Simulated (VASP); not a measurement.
# NbB₂: density of states

NbB₂ in the hexagonal space group P6/mmm, a = 3.065 Å and c = 3.297 Å. Calculated in VASP with the LDA functional (12 × 12 × 10 k-points). Zero is the Fermi level.

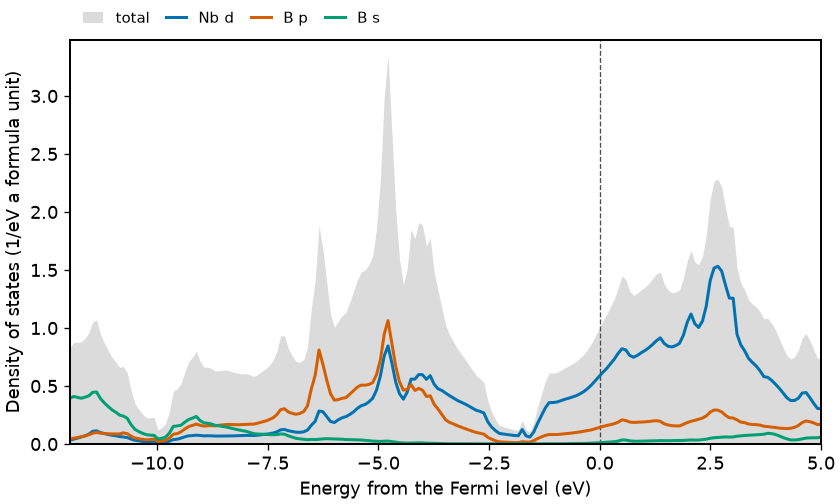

At the Fermi level there are 1.0 states per eV and formula unit; within 0.3 eV of it the states are mostly Nb d (about 60 %), then B p (15 %). That is more than the 0.53 that the 2 eV below average. By $\gamma = \pi^2 k_B^2 N(E_F)/3$ this means an electronic heat capacity of 2.4 mJ/(mol K²) times the temperature, before electron–phonon coupling raises it. The curves by orbital and the shares of the total count only what lies inside spheres round the atoms; the rest lies between them.

Measured cost: 12 s on 2 MPI ranks of Intel Xeon 6975P-C (Granite Rapids), shared host (VASP, SCF and DOS, LDA, NbB2, 3 atoms, k-mesh 12×12×10, cutoff 420 eV).
